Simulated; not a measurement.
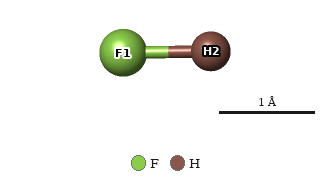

The structure as given in the input (ball-and-stick view, seen on its broad side; atoms are numbered from 1 in the order of the input).

Geometry relaxation of HF

- system: HF
- method: RKS PBE0-D4/def2-TZVP

Figures and captions count atoms from 1; the log counts them from 0 in places.

## Input
```yaml
crystal:
  periodic: [false, false, false]
  atoms:
    - {symbol: F, position_ang: [2.493233, 1.020729, -0.081571]}
    - {symbol: H, position_ang: [1.657438, 1.424876, -0.103952]}
basis:
  gaussian: {orbitals: def2-TZVP}
hamiltonian: {xc: pbe0, dispersion: d4}
relax: {f_tol: 0.005, max_steps: 200}
```

Run as:
```bash
dft run in.yaml --threads 4 --pin off --events-out ev --progress --plain --max-ram 9574MiB
```

## Output
```
Functional definition: PBE0
  name "PBE0"
  cite "Adamo & Barone, J. Chem. Phys. 110, 6158 (1999) doi:10.1063/1.478522"
  cite "Perdew, Burke & Ernzerhof, Phys. Rev. Lett. 77, 3865 (1996) doi:10.1103/PhysRevLett.77.3865"
  parent pbe
  parameter a = 0.25
  parameter kappa = 0.804
  parameter beta = 0.06672455060314922
  exchange = (1 - a)*pbe_x(kappa = kappa, mu = beta*pi^2/3) + a*exact_x
  correlation = pbe_c(beta = beta)
200 factors; their error is unknown
mean field evaluation 1: about -2730.4196 eV, gradient 3.2e1 eV
mean field evaluation 2: about -2729.1332 eV, gradient 4.6e1 eV
mean field evaluation 4: about -2731.7868 eV, gradient 1.3e-1 eV
mean field evaluation 8: about -2731.7995 eV, gradient 1.2e-2 eV
mean field -2731.79950041 eV, -100.3917799600 hartree, gradient 6.8e-6 eV, S^2 0.000000; 0 other end points of the search recorded, 0 dependent functions left out
the calculation of the forces begins
reference -2731.79950898 eV, -100.3917802748 hartree; 5, 5 occupied and 32, 32 virtual orbitals, 200 factors
relax step   1: F+E_penalty+E_count = -2731.80101653 eV  Δ(F+E_penalty+E_count) = +0.000e0 eV  max|allowed force component| = 4.553e-1 eV/Å  Δτ_max = 0.0000 Å  (21 SCF iters, accepted)
these checks for a lower state are left out or cut short: starts, cluster_reference, orbital_swaps, neighbouring_geometries, increment
200 factors; their error is unknown
mean field evaluation 16: about -2731.7889 eV, gradient 5.3e-4 eV
mean field -2731.80160590 eV, -100.3918573351 hartree, gradient 2.5e-5 eV, S^2 0.000000; 0 other end points of the search recorded, 0 dependent functions left out
the calculation of the forces begins
reference -2731.80161436 eV, -100.3918576462 hartree; 5, 5 occupied and 32, 32 virtual orbitals, 200 factors
relax step   2: F+E_penalty+E_count = -2731.80311977 eV  Δ(F+E_penalty+E_count) = -2.103e-3 eV  max|allowed force component| = 9.548e-2 eV/Å  Δτ_max = 0.0034 Å  (25 SCF iters, accepted)
these checks for a lower state are left out or cut short: starts, cluster_reference, orbital_swaps, neighbouring_geometries, increment
200 factors; their error is unknown
mean field -2731.80169993 eV, -100.3918607909 hartree, gradient 2.5e-5 eV, S^2 0.000000; 0 other end points of the search recorded, 0 dependent functions left out
the calculation of the forces begins
reference -2731.80170837 eV, -100.3918611009 hartree; 5, 5 occupied and 32, 32 virtual orbitals, 200 factors
relax step   3: F+E_penalty+E_count = -2731.80321321 eV  Δ(F+E_penalty+E_count) = -9.344e-5 eV  max|allowed force component| = 2.150e-3 eV/Å  Δτ_max = 0.0009 Å  (25 SCF iters, accepted)
200 factors; their error is unknown
mean field evaluation 32: about -2731.7890 eV, gradient 2.0e-5 eV
```

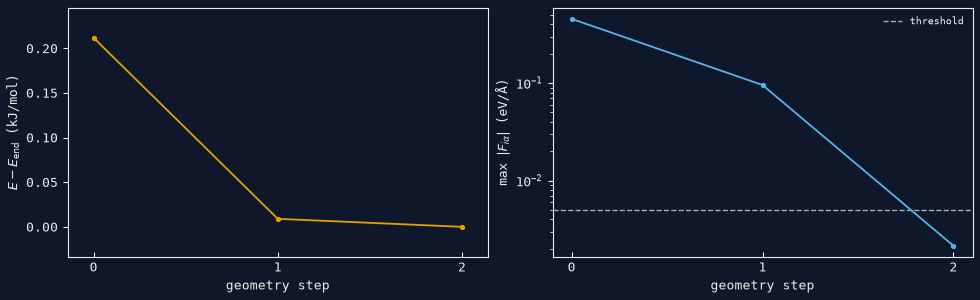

Progress of the relaxation, step by step (the first geometry is step 0 here and step 1 in the log). The largest moves after the best rigid fit, 0.004 Å, are those of F1 and H2. Largest moves by element: F 0.004 Å, H 0.004 Å. Distances before and after: F1–H2 0.929 → 0.920 Å. Over 2 geometry steps the energy falls by 0.21 kJ/mol. Largest force component: 0.46 eV/Å at the start, 0.0022 eV/Å at the end. (Atoms are counted from 1 in the order of the input.)

```
mean field -2731.80169993 eV, -100.3918607909 hartree, gradient 2.5e-5 eV, S^2 0.000000; 1 other end points of the search recorded, 0 dependent functions left out
the calculation of the forces begins
reference -2731.80170837 eV, -100.3918611009 hartree; 5, 5 occupied and 32, 32 virtual orbitals, 200 factors
Total energy: -2731.80322165 eV, -100.3919167129 hartree
Atom 0 at     2.489347     1.022608    -0.081675 Å, force     0.002150    -0.001040     0.000058 eV/Å
Atom 1 at     1.661324     1.422997    -0.103848 Å, force    -0.002150     0.001040    -0.000058 eV/Å
Dipole moment:    -0.360735     0.174433    -0.009660 e Å
```

## Trajectory as extended XYZ (Å, eV, eV/Å), 3 frames, from step=1 to step=3
```
2
Properties=species:S:1:pos:R:3:forces:R:3 step=1 energy=-2731.80102
F     2.4932    1.0207   -0.0816   -0.4553   0.2201  -0.0122
H     1.6574    1.4249   -0.1040    0.4553  -0.2201   0.0122
2
Properties=species:S:1:pos:R:3:forces:R:3 step=2 energy=-2731.80312
F     2.4902    1.0222   -0.0817   -0.0955   0.0462  -0.0026
H     1.6605    1.4234   -0.1039    0.0955  -0.0462   0.0026
2
Properties=species:S:1:pos:R:3:forces:R:3 step=3 energy=-2731.80321
F     2.4893    1.0226   -0.0817    0.0022  -0.0010   0.0001
H     1.6613    1.4230   -0.1038   -0.0022   0.0010  -0.0001
```

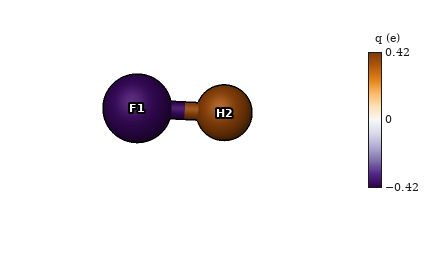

Mulliken charges, as the colour of each atom (ball-and-stick view, seen at a tilt; atoms are numbered from 1 in the order of the input). By element: F −0.40 and H +0.40 e.

## Summary

```tsv
quantity	value
outcome	converged
total energy	−2731.8032 eV
mean-field energy	−2731.8017 eV
dispersion energy	−0.0015 eV
SCF solution under orbital rotations	stable
largest force (length of the vector) at the end	0.002 eV/Å
dipole moment	1.93 D
hardware	4 threads of Arm Neoverse V1, 23 GiB of memory available, shared host
peak memory	0.49 GiB
```

Cost: the PBE0-D4/def2-TZVP relaxation behind this (2 atoms in its input) took 0.45 s of wall time on 4 threads of Arm Neoverse V1. The machine was shared with other jobs. The program was a development build.
